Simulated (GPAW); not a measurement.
# Quasiparticle gap of AlAs (F-43m) in GPAW

Wanted: ground state, empty states, screening and self-energy for AlAs (F-43m).

Program: GPAW 26.7.0. Level of theory: PBE and many-body steps on it, plane waves. Results are calculated unless marked as measured.

**The experiments to reproduce.**

- Gap 3.018 eV: lowest direct gap at Gamma; earlier measurement quoted from literature, technique not stated; 300 K; bulk crystal (pure AlAs, literature value used as model input) (quoted in “Simultaneous Measurement of Mid-Infrared Refractive Indices in Thin-Film Heterostructures: Methodology and Results for GaAs/AlGaAs”, 2023, arxiv:2301.08293).

### 1. The starting structure

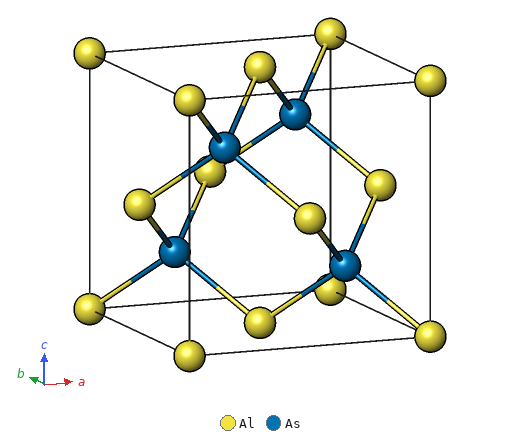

The cell as given, slightly off an axis (aluminium yellow, arsenic blue). This picture shows the conventional cell, with its axes. Bonds to atoms that aren't drawn are left out. Some periodic images of atoms are drawn too.

The cell and positions come from the Crystallography Open Database and are kept as given unless a step says otherwise.

### 2. Ground state

This step: GPAW 26.7.0; DFT, PBE, plane waves, PAW.

The ground-state density comes first.

File run.py:

```python
import json
import numpy as np
from gpaw.mpi import world
from ase import Atoms
from gpaw import GPAW, PW, FermiDirac

atoms = Atoms(['Al', 'As'],
    cell=[[0.0000000000, 2.8304000000, 2.8304000000],
      [2.8304000000, 0.0000000000, 2.8304000000],
      [2.8304000000, 2.8304000000, 0.0000000000]],
    scaled_positions=[[0.0000000000, 0.0000000000, 0.0000000000],
      [0.2500000000, 0.2500000000, 0.2500000000]],
    pbc=(True, True, True))
calc = GPAW(mode=PW(450),
    xc='PBE',
    kpts={'size': (8, 8, 8), 'gamma': True},
    occupations=FermiDirac(0.001),
    nbands=-7,
    convergence={'density': 1e-6, 'bands': -3},
    maxiter=100,
    txt='gs.txt')
atoms.calc = calc
res = {'energy': atoms.get_potential_energy()}
kpts = calc.get_ibz_k_points()
res['kpts'] = kpts
res['eigenvalues'] = [calc.get_eigenvalues(kpt=k) for k in range(len(kpts))]
res['n_electrons'] = calc.get_number_of_electrons()
calc.write('gs.gpw')

if world.rank == 0:
    with open('result.json', 'w') as f:
        json.dump(res, f, default=lambda x: x.tolist())
```

Launch:

```sh
$ mpirun -n 4 gpaw python run.py
```

Numbers of over 12 decimals in the logs are rounded to 6 here.

Output:

```text
__  _  _
 | _ |_)|_||  |
 |__||  | ||/\| - 26.7.0

Input parameters:
  mode=PW(ecut=450.000000),
  convergence={'density': 1e-06, 'bands': -3},
  kpts=MonkhorstPack(size=(8, 8, 8), gamma=True),
  maxiter=100,
  nbands=-7,
  occupations=Occupations(name='fermi-dirac', width=0.001, fixmagmom=False),
  xc=XC(name='PBE')
  [... matrices ...]
Diagonalizing LCAO Hamiltonian
Converting LCAO to pw mode

           As

       Al

Atoms  # Å, Bohr magnetons
|   | symbol |        x |        y |        z |    initial magnetic moments |
| 0 |     Al | 0.000000 | 0.000000 | 0.000000 | ( 0.0000,  0.0000,  0.0000) |
| 1 |     As | 1.415200 | 1.415200 | 1.415200 | ( 0.0000,  0.0000,  0.0000) |

Unit cell  # Å
| periodic |        x |        y |        z |  lengths |    angles |
|      yes | 0.000000 | 2.830400 | 2.830400 | 4.002790 | 60.000000 |
|      yes | 2.830400 | 0.000000 | 2.830400 | 4.002790 | 60.000000 |
|      yes | 2.830400 | 2.830400 | 0.000000 | 4.002790 | 60.000000 |

Number of symmetries: 24
Symmetry operations  # r_c * U_cc + t_c -> r_c
|    | kind |            matrix            |
|  0 |  E   |  1, 0, 0,  0, 1, 0,  0, 0, 1 |
|  1 |  σ   |  1, 0, 0,  0, 0, 1,  0, 1, 0 |
|  2 |  σ   |  1, 0,-1,  0, 1,-1,  0, 0,-1 |
|  3 |  C3  |  1, 0,-1,  0, 0,-1,  0, 1,-1 |
|  4 |  C3  |  1,-1, 0,  0,-1, 1,  0,-1, 0 |
|  5 |  σ   |  1,-1, 0,  0,-1, 0,  0,-1, 1 |
|  6 |  σ   |  0, 1, 0,  1, 0, 0,  0, 0, 1 |
|  7 |  C3  |  0, 1, 0,  0, 0, 1,  1, 0, 0 |
|  8 |  C2  |  0, 1,-1,  1, 0,-1,  0, 0,-1 |
|  9 |  S4  |  0, 1,-1,  0, 0,-1,  1, 0,-1 |
| 10 |  C3  |  0, 0, 1,  1, 0, 0,  0, 1, 0 |
| 11 |  σ   |  0, 0, 1,  0, 1, 0,  1, 0, 0 |
| 12 |  S4  |  0, 0,-1,  1, 0,-1,  0, 1,-1 |
| 13 |  C3  |  0, 0,-1,  0, 1,-1,  1, 0,-1 |
| 14 |  S4  |  0,-1, 1,  1,-1, 0,  0,-1, 0 |
| 15 |  C2  |  0,-1, 1,  0,-1, 0,  1,-1, 0 |
| 16 |  C3  |  0,-1, 0,  1,-1, 0,  0,-1, 1 |
| 17 |  S4  |  0,-1, 0,  0,-1, 1,  1,-1, 0 |
| 18 |  S4  | -1, 1, 0, -1, 0, 1, -1, 0, 0 |
| 19 |  C3  | -1, 1, 0, -1, 0, 0, -1, 0, 1 |
| 20 |  C3  | -1, 0, 1, -1, 1, 0, -1, 0, 0 |
| 21 |  S4  | -1, 0, 1, -1, 0, 0, -1, 1, 0 |
| 22 |  σ   | -1, 0, 0, -1, 1, 0, -1, 0, 1 |
| 23 |  C2  | -1, 0, 0, -1, 0, 1, -1, 1, 0 |

BZ-sampling:
  Number of BZ points: 512
  Number of IBZ points: 29

  Monkhorst-Pack size: [8, 8, 8]
  Monkhorst-Pack shift: [0.0625, 0.0625, 0.0625]

K-points  # in reciprocal-cell coordinates
|     |                                coordinates |     weight |
|   0 | (  0.00000000,   0.00000000,   0.00000000) | 0.00195312 |
|   1 | (  0.12500000,   0.12500000,   0.00000000) | 0.01171875 |
|   2 | (  0.12500000,   0.12500000,   0.12500000) | 0.01562500 |
|   3 | (  0.25000000,   0.12500000,   0.12500000) | 0.02343750 |
|   4 | (  0.25000000,   0.25000000,   0.00000000) | 0.01171875 |
|   5 | (  0.25000000,   0.25000000,   0.12500000) | 0.04687500 |
|   6 | (  0.25000000,   0.25000000,   0.25000000) | 0.01562500 |
|   7 | (  0.37500000,   0.25000000,  -0.37500000) | 0.04687500 |
|   8 | (  0.37500000,   0.25000000,   0.12500000) | 0.04687500 |
|   9 | (  0.37500000,   0.25000000,   0.25000000) | 0.04687500 |
| ... |                                            |            |
|  28 | (  0.50000000,   0.50000000,   0.50000000) | 0.00781250 |

Plane wave coefficients: 995
Cutoff: 450.000000 eV

Spin-components: 1 (collinear spins)
Bands:           11
Projectors:      10
Spin-degeneracy: 2
Datatype:        complex128

  Storage: CPU
  Wave functions: 4_802_864 bytes (1_200_716 per core)
  Projectors: 9_169_104 bytes (2_292_276 per core)
  [... matrices ...]
Parallelization:
  kpt:    4
  domain: 1
  band:   1

Density:
  Valence electrons: 8.0
  Components: 1
  Grid points: [20 20 20]
  Charge: 0.0  # |e|

Potential:
  Grid points: [20 20 20]

species:
  Al:
    name:    Aluminium
    Z:       13.0
    valence: 3
    core:    10
    charge:  0.0  # [|e|]
    compensation charges:
      type: gauss
      rc: 0.34  # [Å]
      lmax: 2
    cutoffs:
      filter: 1.91  # [Å]
      core: 2.36  # [Å]
    projectors
    | kind |    occ | energy [eV] | rcut [Å] |
    |   3s |  2.000 |      -7.753 |    1.085 |
    |   3p |  1.000 |      -2.712 |    1.085 |
    |    s |        |      19.459 |    1.085 |
    |    p |        |      24.499 |    1.085 |
    |    d |        |       0.000 |    1.085 |

    Using partial waves for Al as LCAO basis

  As:
    name:    Arsenic
    Z:       33.0
    valence: 5
    core:    28
    charge:  0.0  # [|e|]
    compensation charges:
      type: gauss
      rc: 0.33  # [Å]
      lmax: 2
    cutoffs:
      filter: 1.87  # [Å]
      core: 2.96  # [Å]
    projectors
    | kind |    occ | energy [eV] | rcut [Å] |
    |   4s |  2.000 |     -14.487 |    1.058 |
    |   4p |  3.000 |      -5.196 |    1.058 |
    |    s |        |      12.725 |    1.058 |
    |    p |        |      22.016 |    1.058 |
    |    d |        |       0.000 |    1.058 |

    Using partial waves for As as LCAO basis

Reference energy: -68106.396865  # eV

eigensolver:
  PPCG
  Converge bands: -3
  niter=2

density mixing:
  MSR1-Mixer
  Pratt-step length: 0.05
  Maximum mixing coefficient: 0.75
  Old densities: 10
  SVD Regularization: 0.005
  Good broyden scale: 1.0
  Trust region scale: 1.0
  Backstep threshold: 4.0
  History deletion threshold: 6.0
  Fourier metric: weight=20.0, sigma=0.015

occupation numbers:
  Fermi-Dirac:
    width: 0.0010  # eV

poisson solver:
  ecut: 3600.000000  # eV

xc functional:
  name: PBE with 2 nearest neighbor stencil

Initialization done in: 1.470 s

convergence criteria:
- Maximum integral of absolute [dens]ity change: 1e-06 electrons / valence electron
- Maximum [total energy] change in last 3 cyles: 0.0005 eV / valence electron
- Maximum integral of absolute [eigenst]ate change: 4e-08 eV^2 / valence electron
maximum number of iterations: 100

SCF iterations
|iter     |     time |      energy | eigst |  dens |
|iter:   1|  |   -9.476527 | +0.88 |       |
|iter:   2|  |   -9.452388 | -0.47 | -0.83 |
|iter:   3|  |   -9.349429 | -1.69 | -0.86 |
|iter:   4|  |   -9.350503 | -3.14 | -1.47 |
|iter:   5|  |   -9.350662c| -4.30 | -2.02 |
|iter:   6|  |   -9.350673c| -5.61 | -2.83 |
|iter:   7|  |   -9.350674c| -7.07 | -3.76 |
|iter:   8|  |   -9.350674c| -7.86c| -4.18 |
|iter:   9|  |   -9.350674c| -8.34c| -5.27 |
|iter:  10|  |   -9.350674c| -8.83c| -5.71 |
|iter:  11|  |   -9.350674c| -9.64c| -6.81c|

Converged in 11 steps
SCF loop duration: 1.184 s (0.108 s/step)
Energy contributions relative to reference atoms: (reference = -68106.396865)
  [... matrices ...]
Energy contributions:
  Kinetic:          19.518232
  Coulomb:         -17.299694
  Zero:             -0.014706
  External:          0.000000
  Xc:              -11.554506
  Entropy:          -0.000000
  Spinorbit:         0.000000
  ----------------------------
  Free energy:      -9.350674
  Extrapolated:     -9.350674

dipole moment: (-13.030303, -13.030303, -13.030303)  # |e|*Ang

Fermi level: 5.092
Eigenvalues  # (at kpt = [0.000, 0.000, 0.000])
| band index |      eig [eV] | occ [0-2] |
|          0 |        -7.551 |     2.000 |
|          1 |         4.309 |     2.000 |
|          2 |         4.309 |     2.000 |
|          3 |         4.309 |     2.000 |
|          4 |         6.373 |     0.000 |
|          5 |         8.603 |     0.000 |
|          6 |         8.603 |     0.000 |
|          7 |         8.603 |     0.000 |
|          8 |        13.222 |     0.000 |
|          9 |        13.346 |     0.000 |
|         10 |        13.346 |     0.000 |

Gap: 1.432 eV
Transition (v -> c):
  (s=0, k=0, n=3, [0.00, 0.00, 0.00]) -> (s=0, k=24, n=4, [0.50, 0.50, 0.00])
Direct/indirect transitions are different
Direct gap: 2.064 eV
Transition at: (s=0, k=0, n=3, [0.00, 0.00, 0.00])
# Writing to gs.gpw (mode='')
  [... matrices ...]
```

Run time: 4.4 s. Hardware: 4 MPI ranks of Intel Xeon Platinum 8488C (Sapphire Rapids), shared host; peak memory 0.62 GiB.

Numbers from this step:

```yaml
total_energy: -9.351 eV
gap: 1.432 eV
k_of_the_valence_top: 0, 0, 0
k_of_the_conduction_bottom: 0.5, 0.5, 0
least_direct_gap: 2.064 eV
```

The gap is indirect, with the least direct gap 0.63 eV higher.

### 3. Empty states on the mesh, 6×6×6 mesh, 248 bands

The sums over transitions need many empty states on a uniform mesh; this step solves for them.

File run.py:

```python
import json
import numpy as np
from gpaw.mpi import world
from gpaw import GPAW

calc = GPAW('gs.gpw').fixed_density(kpts={'size': (6, 6, 6), 'gamma': True},
    parallel={'domain': 1, 'band': 1},
    txt='nscf.txt')
calc.diagonalize_full_hamiltonian(nbands=248)
calc.write('full.gpw', mode='all')
res = {}
kpts = calc.get_ibz_k_points()
res['kpts'] = kpts
res['eigenvalues'] = [calc.get_eigenvalues(kpt=k) for k in range(len(kpts))]
res['n_electrons'] = calc.get_number_of_electrons()

if world.rank == 0:
    with open('result.json', 'w') as f:
        json.dump(res, f, default=lambda x: x.tolist())
```

Launch:

```sh
$ mpirun -n 4 gpaw python run.py
```

Output:

```text
Diagonalizing LCAO Hamiltonian
Converting LCAO to pw mode
convergence criteria:
- Maximum integral of absolute [eigenst]ate change: 4e-08 eV^2 / valence electron
maximum number of iterations: 100

SCF iterations
|iter     |     time |      energy | eigst |  dens |
|iter:   1|  |             | +0.90 |       |
|iter:   2|  |             | -0.44 |       |
|iter:   3|  |             | -2.36 |       |
|iter:   4|  |             | -3.86 |       |
|iter:   5|  |             | -4.91 |       |
|iter:   6|  |             | -5.94 |       |
|iter:   7|  |             | -6.54 |       |
|iter:   8|  |             | -7.45c|       |
SCF steps: 8
  __  _  _
 | _ |_)|_||  |
 |__||  | ||/\| - 26.7.0

Input parameters:
  mode=PW(ecut=450.000000),
  convergence={'density': 1e-06, 'bands': -3},
  gpts=array([20, 20, 20]),
  kpts=MonkhorstPack(size=(6, 6, 6), gamma=True),
  maxiter=100,
  nbands=11,
  occupations=Occupations(name='fermi-dirac', width=0.001, fixmagmom=False),
  parallel={'domain': 1, 'band': 1},
  xc=XC(name='PBE')
Matrix size: 975x975
# Writing to full.gpw (mode='all')
  [... matrices ...]

timing:  # [seconds]
  Total: 3.093  # ━━━━━━━━━━━━━━━━━━━━━━━━━━━━━━━━━━━━━━━━━━━━━━━━━━━━━━━━━━━
```

Elapsed: 6.7 s, on 4 MPI ranks; peak memory 1.1 GiB.

This step gave:

- gap: 1.432 eV
- k of the valence top: 0, 0, 0
- k of the conduction bottom: 0.5, 0.5, 0
- least direct gap: 2.064 eV
- k points computed: 16
- lowest point of the top converged band, above the valence top: 160.9819 eV

On this mesh the gap is 1.432 eV.

### 4. Screening and self-energy, 6×6×6 mesh, 238 bands, screening to 175 eV

G0W0 replaces the xc potential by the self-energy, built once from these orbitals. Only a window of levels is corrected, while the sums run over the empty bands that the input names.

This step: G0W0 on PBE, plane waves, PAW.

File run.py:

```python
import json
import numpy as np
from gpaw.mpi import world
from gpaw.response.g0w0 import G0W0

gw = G0W0('full.gpw',
    filename='gw',
    kpts=[0, 12],
    bands=(2, 6),
    ecut=175,
    nbands=238,
    integrate_gamma='WS',
    ppa=True)
gw.calculate()
res = {mode: {k: v for k, v in r.items() if k != 'sigma_eskwn'}
       for mode, r in gw.all_results.items()}

if world.rank == 0:
    with open('result.json', 'w') as f:
        json.dump(res, f, default=lambda x: x.tolist())
```

Launch:

```sh
$ mpirun -n 4 gpaw python run.py
```

Output:

```text
Using integrator: PointIntegrator
FrequencyGridDescriptor(from 0.000+0.000j to 0.000+27.211j eV, 2 points)
Nonperiodic BCs:  [False False False]
Using integrator: PointIntegrator
FrequencyGridDescriptor(from 0.000+0.000j to 0.000+27.211j eV, 2 points)
Nonperiodic BCs:  [False False False]
  ___  _ _ _
 |   || | | |
 | | || | | |
 |__ ||_____|
 |___|

BZ k-points: Symmetries present (total): 24

  [... matrices ...]
216 k-points: 6 x 6 x 6 Monkhorst-Pack grid + [1/12,1/12,1/12]
16 k-points in the irreducible part of the Brillouin zone
       k-points in crystal coordinates                weights
   0:     0.00000000    0.00000000    0.00000000          1/216
   1:     0.16666667    0.16666667    0.00000000          6/216
   2:     0.16666667    0.16666667    0.16666667          8/216
   3:     0.33333333    0.16666667    0.16666667         12/216
   4:     0.33333333    0.33333333   -0.33333333         12/216
   5:     0.33333333    0.33333333    0.00000000          6/216
   6:     0.33333333    0.33333333    0.16666667         24/216
   7:     0.33333333    0.33333333    0.33333333          8/216
   8:     0.50000000    0.33333333   -0.33333333         24/216
   9:     0.50000000    0.33333333   -0.16666667         12/216
          ...
  15:     0.50000000    0.50000000    0.50000000          4/216

Distributing spins, k-points and bands (1 x 2 x 4) over 4 processes
Number of blocks: 1

Quasi particle states:
k-points (IBZ indices): [0, 12]
Band range: (2, 6)
  [... matrices ...]
Computational parameters:
Plane wave cut-off: 175 eV
Number of bands: 238
Coulomb cutoff: None
Broadening: 0.1 eV

fxc modes: GW
Kernel: RPA
Using Godby-Needs plasmon-pole approximation:
  Fitting energy: i*E0, E0 = 1.000 Hartree
Summing all q:

Calculating screened Coulomb potential
No Coulomb truncation
FrequencyGridDescriptor(from 0.000+0.000j to 0.000+27.211j eV, 2 points)
Removing empty qpoint cache files...

Calculating chi0 body with:
    Ground state adapter containing:
    Number of spins: 1
    Number of kpoints: 216
    Number of irreducible kpoints: 16
    Number of completely occupied states: 4
    Number of partially occupied states: 4
    Occupied states memory: 0.48828125 M / cpu

    Linear response parametrization:
    q_c: [1.3877787807814457e-17, 1.3877787807814457e-17, 1.3877787807814457e-17]
    Number of frequency points: 2
    Planewave cutoff: 175.0
    Number of bands: 238
    Number of planewaves: 259
    Broadening (eta): 1e-06
    comm.size: 4
    kncomm.size: 4
    blockcomm.size: 1

    Memory estimate of potentially large arrays:
        chi0_wGG: 2.047150 M / cpu
Integrating chi0 body.

Symmetries of q_c:
    Direct symmetries (Uq -> q): 24
    Indirect symmetries (TUq -> q): 24
In total 48 allowed symmetries.

  [... matrices ...]
16 groups of equivalent kpoints. 92.592593% reduction.

Integral kind: response function
Integrating chi0 head and wings.

Symmetries of q_c:
    Direct symmetries (Uq -> q): 24
    Indirect symmetries (TUq -> q): 24
In total 48 allowed symmetries.

  [... matrices ...]
16 groups of equivalent kpoints. 92.592593% reduction.

Integral kind: response function wings

Calculating chi0 body with:
    Ground state adapter containing:
    Number of spins: 1
    Number of kpoints: 216
    Number of irreducible kpoints: 16
    Number of completely occupied states: 4
    Number of partially occupied states: 4
[... the further q-points ...]

Results:
f:      Occupation numbers
eps:     KS-eigenvalues [eV]
vxc:     KS vxc [eV]
exx:     Exact exchange [eV]
sigma:   Self-energies [eV]
dsigma:  Self-energy derivatives
Z:       Renormalization factors
qp:      QP-energies [eV]

k-point 0 (0): (0.000, 0.000, 0.000)                GW
band       f     eps     vxc     exx   sigma  dsigma       Z      qp
                                                                   GW
   2   1.000   4.309 -13.914 -15.673   0.935  -0.278   0.783   3.665
   3   1.000   4.309 -13.914 -15.673   0.935  -0.278   0.783   3.665
   4   0.000   6.373 -13.840  -9.698  -3.648  -0.259   0.794   6.765
   5   0.000   8.603 -11.190  -6.676  -4.295  -0.276   0.784   8.774

k-point 1 (12): (0.500, 0.500, 0.000)                GW
band       f     eps     vxc     exx   sigma  dsigma       Z      qp
                                                                   GW
   2   1.000   2.136 -12.594 -15.296   1.670  -0.299   0.770   1.341
   3   1.000   2.136 -12.594 -15.296   1.670  -0.299   0.770   1.341
   4   0.000   5.742  -9.089  -5.495  -3.645  -0.250   0.800   5.701
   5   0.000   6.600 -10.238  -6.462  -3.712  -0.255   0.797   6.652
```

Wall time 3.8 min (4 MPI ranks); peak memory 1.2 GiB; 15 min of CPU time.

Numbers from this step:

```yaml
g0w0_gap_on_the_points_computed: 2.037 eV
least_direct_g0w0_gap_on_the_computed_points: 3.100 eV
z_at_the_valence_top: 0.7827
z_at_the_conduction_bottom: 0.8002
starting_gap_on_the_mesh: 1.432 eV
k_of_the_valence_top: 0, 0, 0
k_of_the_conduction_bottom: 0.5, 0.5, 0
```

The gap on the mesh goes from 1.43 eV to 2.04 eV, a correction of +0.60 eV.

Limits: finite bands, cutoff and mesh; no spin-orbit coupling. v1 is the top filled band, c1 the lowest empty one. Levels before and after the correction, in eV, zero at the valence-band top of each column:

```
           conduction bottom  valence top
Kohn-Sham               1.43         0.00
     G0W0               2.04         0.00
```

```
                       level  energy (eV)
Kohn-Sham            Γ v2-v1        0.000
Kohn-Sham               Γ c1        2.064
Kohn-Sham               Γ c2        4.293
Kohn-Sham  (0.5 0.5 0) v2-v1       -2.174
Kohn-Sham     (0.5 0.5 0) c1        1.432
Kohn-Sham     (0.5 0.5 0) c2        2.291
     G0W0            Γ v2-v1        0.000
     G0W0               Γ c1        3.100
     G0W0               Γ c2        5.109
     G0W0  (0.5 0.5 0) v2-v1       -2.324
     G0W0     (0.5 0.5 0) c1        2.037
     G0W0     (0.5 0.5 0) c2        2.987
```

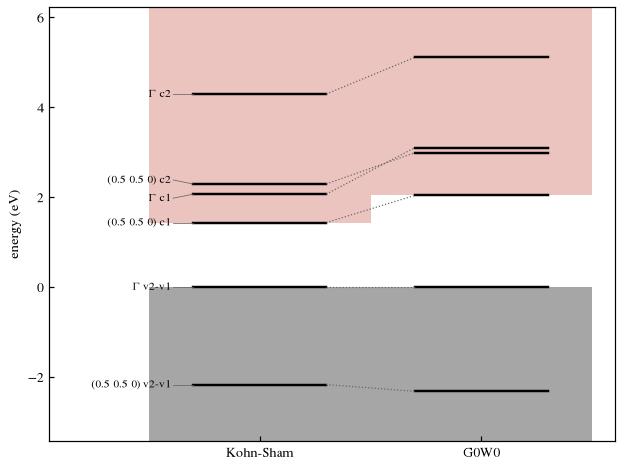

Levels before and after the correction. Shaded: valence and conduction bands.

### 5. Where the time went

Times are wall times on 4 MPI ranks of Intel Xeon Platinum 8488C (Sapphire Rapids), shared host, good to a factor of about two.

```
                     step     time  share  memory (GiB)
             ground state    4.4 s    2 %          0.62
 empty states on the mesh    6.7 s    3 %           1.1
screening and self-energy  3.8 min   95 %           1.2
```

### 6. What came out

```json
{
 "PBE gap": "1.43 eV, indirect",
 "G0W0 gap on the mesh": "2.04 eV",
 "GW settings": "6×6×6 mesh, 238 bands, screening to 175 eV, Godby-Needs plasmon pole",
 "known limits": "not at the basis limit; no spin-orbit coupling"
}
```

In words: G0W0 moves the gap on the mesh from 1.43 eV to 2.04 eV (+0.60 eV), with Z of 0.78 and 0.80 at the edges. Only 2 of the mesh's irreducible points were corrected, so a valley elsewhere could overtake. The dearest step here is «screening and self-energy». Against experiment, by G0W0@PBE: the direct gap of 3.10 eV lies +0.08 eV from the measured 3.018 eV (direct, 300 K, quoted 2023). An exciton line or allowed optical edge lies below the quasiparticle gap by the binding energy; a forbidden edge can push the onset above it. The calculation has static nuclei and no excitons; a measured gap holds zero-point and thermal motion, which mostly lowers it. Bands and cutoff are finite, so the gap is not at the basis limit. The miss can reach some tenths of an eV and take either sign; the mesh is an error of its own. These stock PAW sets were not made for GW; the filled d or f shell of As lies in the frozen core, which bears on start and correction. In the G0W0 run levels were corrected at 2 k points alone, so a gap called «on the mesh» is the least over those, and an edge elsewhere would be missed. The many-body steps are scalar-relativistic: spin-orbit coupling is not in them.

[Paths, hosts, dates, memory and timing lines, banners, echoed tables and standing remarks are left out of the program output.]

[Logs are printed without paths, hosts, clocks, repeated set-up lines and the standing remarks that a program may print on its own settings, such as how far it seeks lower states.]

[Runs of the session that timed out or met a known fault of the program may be left out.]

[Hosts, paths, dates, database ids (printed as entryN), source tags and the programs' standing remarks are cut or masked in the printed files.]
